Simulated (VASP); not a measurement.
# Te2Mo with and without spin-orbit coupling, part 3 of 4

What does spin-orbit coupling change in Te2Mo, and what does it cost? All runs use LDA. Left out of this account: 1 further run (self-consistent run: a reference on another mesh). The start is a cell from a database of measured crystal structures.

VASP 6.6.1, plane waves and PAW; the level of theory is named at each step.

So far. Step 3 (Bands along the symmetry lines (LDA + SOC)): The gap is 0.66 eV, indirect, from Γ to a point between the labelled ones. Spin-orbit coupling moves it by -0.02 eV. The run took 4.9 times the core time, with 64 spinor bands against 42. Step 4 (Total and projected DOS (LDA)): The gap on this mesh is 0.81 eV, over the 0.67 eV of the band run, since this mesh misses a band edge.

**5. Total and projected DOS (LDA + SOC)**

This step: LDA, spin-orbit coupling; plane waves and PAW (Te, Mo_sv) (VASP 6.6.1).

Here the states are counted by energy and projected on the atoms.

Contents of INCAR:

```
SYSTEM = Te2Mo
PREC = Accurate
ENCUT = 400
EDIFF = 1E-06
NELM = 100
ISMEAR = -5
SIGMA = 0.05
LREAL = .FALSE.
ALGO = Normal
GGA = CA
LNONCOLLINEAR = .TRUE.
MAGMOM = 0 0 0 0 0 0 0 0 0 0 0 0 0 0 0 0 0 0
NBANDS = 64
GGA_COMPAT = .FALSE.
LASPH = .TRUE.
LSORBIT = .TRUE.
LMAXMIX = 4
LORBIT = 11
LWAVE = .FALSE.
LCHARG = .FALSE.
KPAR = 4
NEDOS = 2001
```

Contents of POSCAR:

```
Te2Mo
1.0
    3.5182000000      0.0000000000      0.0000000000
   -1.7591000000      3.0468505756      0.0000000000
    0.0000000000      0.0000000000     13.9736000000
Te Mo
4 2
Direct
    0.3333333333      0.6666666667      0.6210000000
    0.6666666667      0.3333333333      0.1210000000
    0.3333333333      0.6666666667      0.8790000000
    0.6666666667      0.3333333333      0.3790000000
    0.3333333333      0.6666666667      0.2500000000
    0.6666666667      0.3333333333      0.7500000000
```

Contents of KPOINTS:

```
Automatic mesh
0
Gamma
7 7 2
0 0 0
```

The projector-augmented-wave data sets are Te and Mo_sv (LDA family, release 64).

Launch:

```
> mpirun -np 4 vasp_ncl
```

Output:

```text
[... set-up lines as in an earlier step ...]
 entering main loop
       N       E                     dE             d eps       ncg     rms          rms(c)
DAV:   1     0.372934142539E+03    0.37293E+03   -0.23599E+04  2496   0.119E+03
DAV:   2    -0.156153190672E+02   -0.38855E+03   -0.37642E+03  2600   0.319E+02
DAV:   3    -0.423015698579E+02   -0.26686E+02   -0.26144E+02  2488   0.696E+01
DAV:   4    -0.432325989474E+02   -0.93103E+00   -0.92473E+00  2576   0.121E+01
DAV:   5    -0.432608922324E+02   -0.28293E-01   -0.28273E-01  2632   0.222E+00    0.232E+01
DAV:   6    -0.423773229618E+02    0.88357E+00   -0.77478E+00  2424   0.156E+01    0.963E+00
DAV:   7    -0.421840473480E+02    0.19328E+00   -0.55917E+00  2296   0.118E+01    0.681E+00
DAV:   8    -0.418576993630E+02    0.32635E+00   -0.11103E+00  2344   0.562E+00    0.363E+00
DAV:   9    -0.418541846873E+02    0.35147E-02   -0.13358E-01  2520   0.163E+00    0.117E+00
DAV:  10    -0.418516554245E+02    0.25293E-02   -0.48327E-03  2608   0.404E-01    0.646E-01
DAV:  11    -0.418512950336E+02    0.36039E-03   -0.11255E-03  2624   0.211E-01    0.395E-01
DAV:  12    -0.418512074331E+02    0.87601E-04   -0.13420E-03  2464   0.211E-01    0.141E-01
DAV:  13    -0.418511702203E+02    0.37213E-04   -0.19731E-04  2416   0.918E-02    0.787E-02
DAV:  14    -0.418511652422E+02    0.49782E-05   -0.50488E-05  2472   0.312E-02    0.358E-02
DAV:  15    -0.418511631291E+02    0.21131E-05   -0.76302E-06  2256   0.131E-02    0.164E-02
DAV:  16    -0.418511628835E+02    0.24563E-06   -0.71482E-07  1424   0.408E-03
   1 F= -.41851163E+02 E0= -.41851163E+02  d E =0.000000E+00  mag=     0.0000     0.0000     0.0000
```

The job ended after 48 s (4 MPI ranks of Intel Xeon 6975P-C (Granite Rapids), shared host; peak memory 1.7 GiB; 2.8 min of CPU time).

OUTCAR, selected parts (step 5):

```text
   NELECT =      52.0000    total number of electrons

 E-fermi :   8.0554

 k-point     1 :       0.0000    0.0000    0.0000
  band No.  band energies     occupation
    ...
     48       7.1052      1.00000
     49       7.6839      1.00000
     50       7.6839      1.00000
     51       8.0441      1.00000
     52       8.0441      1.00000
     53      10.5724      0.00000
     54      10.5724      0.00000
     55      10.7009      0.00000
     56      10.7009      0.00000
     57      10.8352      0.00000
    ...

  Total       -2.6922969     -2.6922969     -2.5212603      0.0000000      0.0000000     -0.0000000
  in kB      -28.7974177    -28.7974177    -26.9679717      0.0000000      0.0000000     -0.0000000
  external PRESSURE =     -28.1876024 kB  Pullay stress =       0.0000000 kB

 POSITION                                       TOTAL-FORCE (eV/Angst)
 -----------------------------------------------------------------------------------
     -0.00000      2.03123      8.67761         0.000000     -0.000000      0.220831
      1.75910      1.01562      1.69081        -0.000000     -0.000000      0.220831
     -0.00000      2.03123     12.28279         0.000000      0.000000     -0.220831
      1.75910      1.01562      5.29599         0.000000      0.000000     -0.220831
     -0.00000      2.03123      3.49340         0.000000     -0.000000      0.000000
      1.75910      1.01562     10.48020        -0.000000     -0.000000      0.000000
 -----------------------------------------------------------------------------------
    total drift:                               -0.000000      0.000000     -0.000000

  FREE ENERGIE OF THE ION-ELECTRON SYSTEM (eV)
  ---------------------------------------------------
  free  energy   TOTEN  =       -41.8511628835 eV

  energy  without entropy=      -41.8511628835  energy(sigma->0) =      -41.85116288

 Spin-Orbit-Coupling matrix elements
 Ion:    1  E_soc:     -0.2106863
 Ion:    2  E_soc:     -0.2106863
 Ion:    3  E_soc:     -0.2106863
 Ion:    4  E_soc:     -0.2106863
 Ion:    5  E_soc:     -0.2131348
 Ion:    6  E_soc:     -0.2131348

 magnetization (x)
# of ion       s       p       d       tot
------------------------------------------
    1       -0.000  -0.000  -0.000  -0.000
    2        0.000   0.000   0.000   0.000
    3        0.000   0.000   0.000   0.000
    4       -0.000  -0.000  -0.000  -0.000
    5       -0.000   0.000  -0.000  -0.000
    6       -0.000   0.000  -0.000  -0.000
--------------------------------------------------
tot         -0.000   0.000  -0.000  -0.000

 magnetization (y)
# of ion       s       p       d       tot
------------------------------------------
    1       -0.000   0.000  -0.000  -0.000
    2        0.000   0.000   0.000   0.000
    3       -0.000   0.000   0.000  -0.000
    4        0.000   0.000   0.000   0.000
    5        0.000   0.000   0.000   0.000
    6        0.000   0.000   0.000   0.000
--------------------------------------------------
tot         -0.000   0.000   0.000  -0.000

[... 15 parts as in an earlier step ...]

[... 3 further parts left out ...]
```

This step gave:

* SCF cycles: 16
* bands: 64
* free energy (TOTEN): -41.85 eV
* Fermi energy: 8.055 eV
* pressure: -2.819 GPa
* gap on the k-mesh: 0.7875 eV
* least direct gap on the k-mesh: 1.201 eV

On-site spin-orbit energy by atom:

| atom | on-site spin-orbit energy (eV) |
| --- | --- |
| Te1 | -0.211 |
| Te2 | -0.211 |
| Te3 | -0.211 |
| Te4 | -0.211 |
| Mo5 | -0.213 |
| Mo6 | -0.213 |

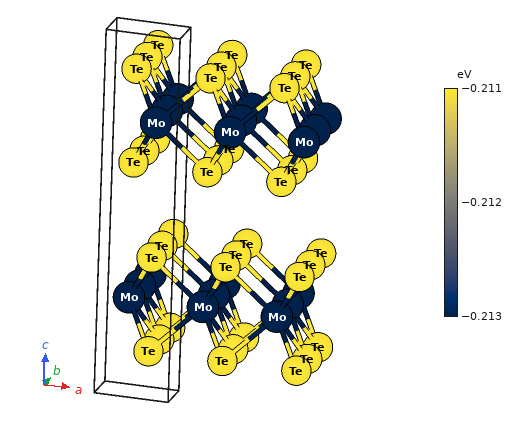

Atoms coloured by on-site spin-orbit energy. 3×3×1 cells are drawn.

The density of states has structure finer than the step of the table below, so its rows give means over 1 eV, whole bins alone (the curve runs from -12.0 to 1.48 eV). Peaks (eV: height): total -4.9: 9.08, -1.5: 8.43, -0.6: 9.33, 1.3: 8.79; Mo d -1.5: 3.30, -1.0: 3.10, -0.6: 4.24, 1.3: 5.93; Te p -4.9: 2.86, -3.3: 1.91, -1.7: 2.33, -0.6: 2.11; Te s -10.7: 5.20; Mo p -2.0: 0.115, -1.7: 0.135, -1.2: 0.147, -0.6: 0.127.

States under -12.0 eV and over 1.5 eV are left out. Table of density of states by energy, zero at the valence-band top; means over each step; values in states/eV/cell:

| energy (eV) | total | Mo d | Te p | Te s | Mo p | Mo s |
| --- | --- | --- | --- | --- | --- | --- |
| -11 | 5.30 | 0.177 | 0.0469 | 3.48 | 0.0568 | 0.0328 |
| -10 | 0.336 | 0.0193 | 0.00158 | 0.219 | 7.0e-4 | 5.0e-5 |
| -9 | 0 | 0 | 0 | 0 | 0 | 0 |
| -8 | 0 | 0 | 0 | 0 | 0 | 0 |
| -7 | 0 | 0 | 0 | 0 | 0 | 0 |
| -6 | 0.285 | 0.0228 | 0.0866 | 0.00354 | 0.00214 | 0.0183 |
| -5 | 4.92 | 0.631 | 1.54 | 0.0638 | 0.0563 | 0.169 |
| -4 | 3.61 | 0.610 | 1.11 | 0.0973 | 0.0490 | 0.0890 |
| -3 | 5.33 | 1.43 | 1.55 | 0.115 | 0.0665 | 0.0749 |
| -2 | 6.46 | 2.07 | 1.84 | 0.0902 | 0.0957 | 0.0366 |
| -1 | 5.84 | 2.42 | 1.36 | 0.0519 | 0.0898 | 0.0250 |
| 0 | 1.53 | 0.652 | 0.371 | 0.0176 | 0.0197 | 0.0133 |

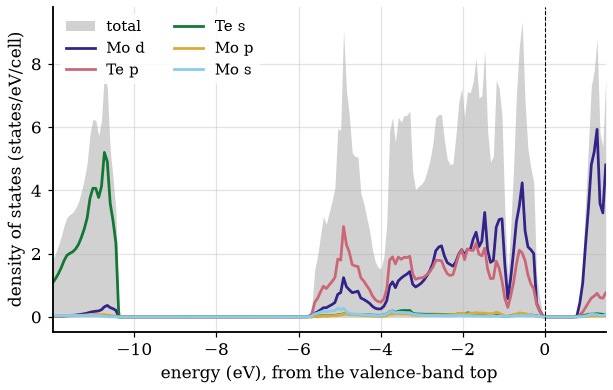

Density of states against energy.

Force by atom:

| atom | x (eV/Å) | y (eV/Å) | z (eV/Å) | size |
| --- | --- | --- | --- | --- |
| Te1 | 0.000 | 0.000 | 0.221 | 0.221 |
| Te2 | 0.000 | 0.000 | 0.221 | 0.221 |
| Te3 | 0.000 | 0.000 | -0.221 | 0.221 |
| Te4 | 0.000 | 0.000 | -0.221 | 0.221 |
| Mo5 | 0.000 | 0.000 | 0.000 | 0.000 |
| Mo6 | 0.000 | 0.000 | 0.000 | 0.000 |

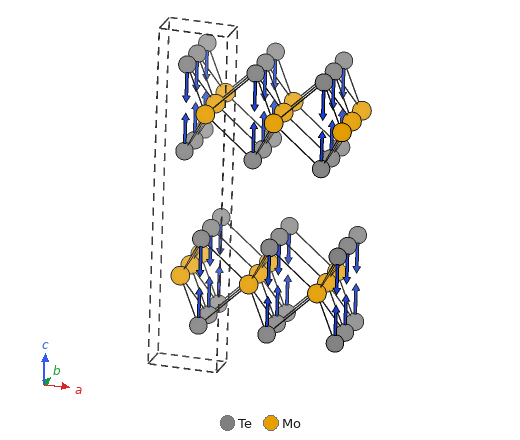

Force as arrows, the longest 0.221 eV/Å. 3×3×1 cells are drawn.

The gap on this mesh is 0.79 eV, over the 0.66 eV of the band run, since this mesh misses a band edge. In the top eV of the valence band the largest shares in the PAW spheres are Mo d 43 % and Te p 23 %; in the lowest eV of the conduction band, Mo d 64 % and Te p 9 %. The rest lies in smaller channels or between the spheres.

**6. Relaxing cell and atoms (LDA)**

This step: LDA; plane waves and PAW (Te, Mo_sv) (VASP 6.6.1).

Last, the cell itself: ISIF = 3 frees volume, shape and positions, first without the coupling.

Contents of INCAR:

```
SYSTEM = Te2Mo
PREC = Accurate
ENCUT = 400
EDIFF = 1E-06
NELM = 100
ISMEAR = -1
SIGMA = 0.05
LREAL = .FALSE.
ALGO = Normal
GGA = CA
NBANDS = 32
LASPH = .TRUE.
LORBIT = 11
LWAVE = .FALSE.
LCHARG = .FALSE.
KPAR = 4
IBRION = 2
NSW = 60
ISIF = 3
EDIFFG = -0.01
```

POSCAR is that of step 5.

KPOINTS is that of step 5.

Launch:

```
> mpirun -np 4 vasp_std
```

Output:

```text
[... set-up lines as in an earlier step ...]
 entering main loop
       N       E                     dE             d eps       ncg     rms          rms(c)
DAV:   1     0.349499641653E+03    0.34950E+03   -0.24108E+04  1240   0.119E+03
DAV:   2    -0.208567078540E+02   -0.37036E+03   -0.36118E+03  1256   0.319E+02
DAV:   3    -0.421143654506E+02   -0.21258E+02   -0.21004E+02  1312   0.633E+01
DAV:   4    -0.426210413507E+02   -0.50668E+00   -0.50607E+00  1200   0.987E+00
DAV:   5    -0.426357021297E+02   -0.14661E-01   -0.14658E-01  1376   0.169E+00    0.222E+01
DAV:   6    -0.417525173534E+02    0.88318E+00   -0.83385E+00  1216   0.155E+01    0.895E+00
DAV:   7    -0.416320102663E+02    0.12051E+00   -0.73149E+00  1112   0.123E+01    0.642E+00
DAV:   8    -0.412281704843E+02    0.40384E+00   -0.14606E+00  1176   0.603E+00    0.282E+00
DAV:   9    -0.412291537642E+02   -0.98328E-03   -0.23523E-01  1296   0.222E+00    0.119E+00
DAV:  10    -0.412207805988E+02    0.83732E-02   -0.47761E-02  1264   0.121E+00    0.255E-01
DAV:  11    -0.412209271360E+02   -0.14654E-03   -0.25820E-03  1376   0.247E-01    0.245E-01
DAV:  12    -0.412209152147E+02    0.11921E-04   -0.26731E-04  1240   0.736E-02    0.138E-01
DAV:  13    -0.412208719392E+02    0.43275E-04   -0.91585E-05  1312   0.562E-02    0.832E-02
DAV:  14    -0.412208653460E+02    0.65932E-05   -0.22949E-05  1272   0.213E-02    0.309E-02
DAV:  15    -0.412208651446E+02    0.20143E-06   -0.35906E-07   752   0.363E-03
   1 F= -.41220865E+02 E0= -.41220850E+02  d E =-.412209E+02
 curvature:   0.00 expect dE= 0.000E+00 dE for cont linesearch  0.000E+00
 trial: gam= 0.00000 g(F)=  0.109E-01 g(S)=  0.182E+00 ort = 0.000E+00 (trialstep = 0.100E+01)
 search vector abs. value=  0.193E+00
 bond charge predicted
       N       E                     dE             d eps       ncg     rms          rms(c)
DAV:   1    -0.436961035745E+02   -0.24752E+01   -0.57617E+01  1040   0.584E+01    0.189E+01
DAV:   2    -0.418635161464E+02    0.18326E+01   -0.17735E+01  1112   0.260E+01    0.729E+00
DAV:   3    -0.412533138875E+02    0.61020E+00   -0.51417E+00  1104   0.102E+01    0.447E+00
DAV:   4    -0.411676362386E+02    0.85678E-01   -0.41898E-01  1064   0.355E+00    0.149E+00
DAV:   5    -0.411498252649E+02    0.17811E-01   -0.16775E-01  1232   0.238E+00    0.169E+00
DAV:   6    -0.411438727266E+02    0.59525E-02   -0.56704E-02  1144   0.973E-01    0.364E-01
DAV:   7    -0.411431561834E+02    0.71654E-03   -0.13981E-02  1192   0.666E-01    0.314E-01
DAV:   8    -0.411431581463E+02   -0.19629E-05   -0.41957E-04  1200   0.102E-01    0.212E-01
DAV:   9    -0.411430528556E+02    0.10529E-03   -0.47071E-04  1248   0.123E-01    0.956E-02
DAV:  10    -0.411430508796E+02    0.19760E-05   -0.30697E-05  1192   0.243E-02    0.826E-02
DAV:  11    -0.411430510516E+02   -0.17205E-06   -0.15973E-06   776   0.544E-03
   2 F= -.41143051E+02 E0= -.41143029E+02  d E =0.778141E-01
[... from here on, the cycles between the ionic steps are left out ...]
   3 F= -.41256850E+02 E0= -.41256834E+02  d E =-.359852E-01
   4 F= -.41256857E+02 E0= -.41256840E+02  d E =-.359919E-01
   5 F= -.41262379E+02 E0= -.41262365E+02  d E =-.552149E-02
   6 F= -.41262688E+02 E0= -.41262675E+02  d E =-.583065E-02
   7 F= -.41263505E+02 E0= -.41263491E+02  d E =-.816956E-03
   8 F= -.41265218E+02 E0= -.41265200E+02  d E =-.253000E-02
   9 F= -.41265149E+02 E0= -.41265120E+02  d E =-.246132E-02
  10 F= -.41265787E+02 E0= -.41265765E+02  d E =-.309919E-02
  11 F= -.41266145E+02 E0= -.41266122E+02  d E =-.357949E-03
  12 F= -.41266509E+02 E0= -.41266482E+02  d E =-.722169E-03
  13 F= -.41266511E+02 E0= -.41266484E+02  d E =-.723709E-03
  14 F= -.41266423E+02 E0= -.41266398E+02  d E =-.635869E-03
  15 F= -.41266506E+02 E0= -.41266480E+02  d E =-.719586E-03
  16 F= -.41266510E+02 E0= -.41266483E+02  d E =-.722942E-03
  17 F= -.41266511E+02 E0= -.41266484E+02  d E =-.723655E-03
 curvature:  -0.10 expect dE=-0.827E-05 dE for cont linesearch -0.677E-06
 ZBRENT: accuracy reached
 trial: gam=-0.04230 g(F)=  0.108E-04 g(S)=  0.728E-04 ort = 0.334E-03 (trialstep = 0.183E+00)
 search vector abs. value=  0.845E-04
 bond charge predicted
       N       E                     dE             d eps       ncg     rms          rms(c)
DAV:   1    -0.412665316463E+02   -0.20802E-04   -0.39724E-04  1024   0.138E-01    0.286E-02
DAV:   2    -0.412665235261E+02    0.81202E-05   -0.22650E-05  1048   0.306E-02    0.804E-03
DAV:   3    -0.412665220399E+02    0.14861E-05   -0.39236E-06   936   0.937E-03    0.616E-03
DAV:   4    -0.412665218697E+02    0.17021E-06   -0.15898E-06   656   0.761E-03
  18 F= -.41266522E+02 E0= -.41266496E+02  d E =-.113658E-04
 ZBRENT: can't locate minimum, use default step
 trial-energy change:   -0.000011  1 .order   -0.000012   -0.000013   -0.000012
 step:   0.7319(harm=  4.0031)  dis= 0.00001  next Energy=   -41.266650 (dE=-0.139E-03)
 reached required accuracy - stopping structural energy minimisation
```

Elapsed: 76 s, on 4 MPI ranks; peak memory 0.83 GiB.

OUTCAR, selected parts (step 6):

```text
   k-points           NKPTS =     16   k-points in BZ     NKDIM =     16   number of bands    NBANDS=     32

   NELECT =      52.0000    total number of electrons

 E-fermi :   8.9443

 k-point     1 :       0.0000    0.0000    0.0000
  band No.  band energies     occupation
    ...
     22       7.5210      2.00000
     23       7.5624      2.00000
     24       7.5624      2.00000
     25       8.3696      1.99998
     26       8.6032      1.99782
     27      11.5857      0.00000
     28      11.5857      0.00000
     29      11.7449      0.00000
     30      11.7449      0.00000
     31      11.8162      0.00000
    ...

  Total       -0.0442122     -0.0442122      0.0515493      0.0000000      0.0000000      0.0000000
  in kB       -0.4931884     -0.4931884      0.5750349      0.0000000      0.0000000      0.0000000
  external PRESSURE =      -0.1371140 kB  Pullay stress =       0.0000000 kB

 POSITION                                       TOTAL-FORCE (eV/Angst)
 -----------------------------------------------------------------------------------
     -0.00000      2.00586      8.50631        -0.000000      0.000000     -0.006938
      1.73713      1.00293      1.63632         0.000000     -0.000000     -0.006938
     -0.00000      2.00586     12.10366        -0.000000      0.000000      0.006938
      1.73713      1.00293      5.23367        -0.000000     -0.000000      0.006938
     -0.00000      2.00586      3.43499        -0.000000      0.000000     -0.000000
      1.73713      1.00293     10.30498         0.000000     -0.000000     -0.000000
 -----------------------------------------------------------------------------------
    total drift:                               -0.000000      0.000000     -0.000000

  FREE ENERGIE OF THE ION-ELECTRON SYSTEM (eV)
  ---------------------------------------------------
  free  energy   TOTEN  =       -41.2665218697 eV

  energy  without entropy=      -41.2664691602  energy(sigma->0) =      -41.26649551

 reached required accuracy - stopping structural energy minimisation

[... 7 parts as in an earlier step ...]

[... 9 further parts left out ...]
```

The bonds form layers, held to each other by dispersion, which LDA lacks; its overbinding stands in for it by accident. The run keeps the 24 symmetry operations of its start, so it cannot find a distortion of lower symmetry.

The steps of the relaxation:

| step | energy less that of the first step (eV) | largest force (eV/Å) | pressure (GPa) | volume (Å³) |
| --- | --- | --- | --- | --- |
| 1 | 0.0000 | 0.2382 | -2.94 | 149.79 |
| 2 | 0.0778 | 0.9391 | 5.56 | 140.08 |
| 3 | -0.0360 | 0.1555 | -0.15 | 146.20 |
| 4 | -0.0360 | 0.1635 | -0.10 | 146.13 |
| 5 | -0.0415 | 0.0756 | -0.03 | 145.37 |
| 6 | -0.0418 | 0.0510 | -0.02 | 145.15 |
| 7 | -0.0426 | 0.0381 | -0.08 | 145.03 |
| 8 | -0.0444 | 0.0010 | -0.25 | 144.68 |
| 9 | -0.0443 | 0.0788 | -0.56 | 143.97 |
| 10 | -0.0449 | 0.0365 | -0.39 | 144.35 |
| 11 | -0.0453 | 0.0236 | -0.29 | 144.14 |
| 12 | -0.0456 | 0.0098 | -0.01 | 143.60 |
| 13 | -0.0456 | 0.0083 | 0.01 | 143.62 |
| 14 | -0.0456 | 0.0077 | -0.15 | 143.88 |
| 15 | -0.0456 | 0.0046 | -0.05 | 143.69 |
| 16 | -0.0456 | 0.0063 | -0.06 | 143.66 |
| 17 | -0.0456 | 0.0075 | -0.04 | 143.64 |
| 18 | -0.0457 | 0.0069 | -0.01 | 143.63 |

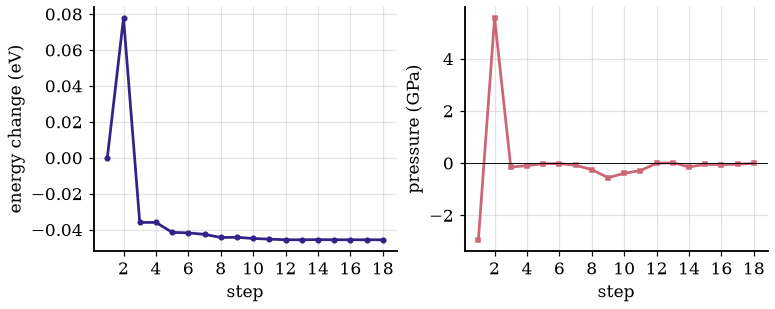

Energy and pressure along the relaxation.

| conventional cell, symmetrised | before | after | change |
| --- | --- | --- | --- |
| a (Å) | 3.518 | 3.474 | -1.2 % |
| b (Å) | 3.518 | 3.474 | -1.2 % |
| c (Å) | 13.974 | 13.740 | -1.7 % |
| volume (Å³/atom) | 24.96 | 23.94 | -4.1 % |

The atoms that moved most (Å, as changes of fractional coordinates times the final cell):

| atom | dx | dy | dz | length |
| --- | --- | --- | --- | --- |
| Te1 | 0.000 | 0.000 | -0.026 | 0.026 |
| Te3 | 0.000 | 0.000 | 0.026 | 0.026 |
| Te4 | 0.000 | 0.000 | 0.026 | 0.026 |
| Te2 | 0.000 | 0.000 | -0.026 | 0.026 |

Final coordinates:

```cif
data_structure
_symmetry_space_group_name_H-M 'P 1'
_symmetry_Int_Tables_number 1
_cell_length_a 3.4743
_cell_length_b 3.4743
_cell_length_c 13.7400
_cell_angle_alpha 90.000
_cell_angle_beta 90.000
_cell_angle_gamma 120.000
_cell_volume 143.63
loop_
_atom_site_label
_atom_site_type_symbol
_atom_site_fract_x
_atom_site_fract_y
_atom_site_fract_z
_atom_site_occupancy
Te1 Te 0.33333 0.66667 0.61909 1
Te2 Te 0.66667 0.33333 0.11909 1
Te3 Te 0.33333 0.66667 0.88091 1
Te4 Te 0.66667 0.33333 0.38091 1
Mo5 Mo 0.33333 0.66667 0.25000 1
Mo6 Mo 0.66667 0.33333 0.75000 1
```

This step gave:

- bands: 32
- free energy (TOTEN): -41.27 eV
- Fermi energy: 8.944 eV
- pressure: -0.01371 GPa
- SCF cycles over all ionic steps: 132
- gap on the k-mesh: 0.7599 eV
- least direct gap on the k-mesh: 1.276 eV

It ends with a largest force of 0.007 eV/Å and a pressure of -0.01 GPa.

[end of part 3 of 4]

[Lines on the potential files, build, host, timing and source positions are cut from VASP's logs without a mark.]

[Logs are printed without paths, hosts, clocks, repeated set-up lines and the standing remarks that a program may print on its own settings, such as how far it seeks lower states.]

[Hosts, paths, dates, database ids (printed as entryN), source tags and the programs' standing remarks are cut or masked in the printed files.]

[A measured line is paired with the nearest computed mode of its activity, which favours agreement.]

[In band tables of VASP the shares of atoms and orbitals are scaled to a sum of 1 inside the atoms' spheres.]
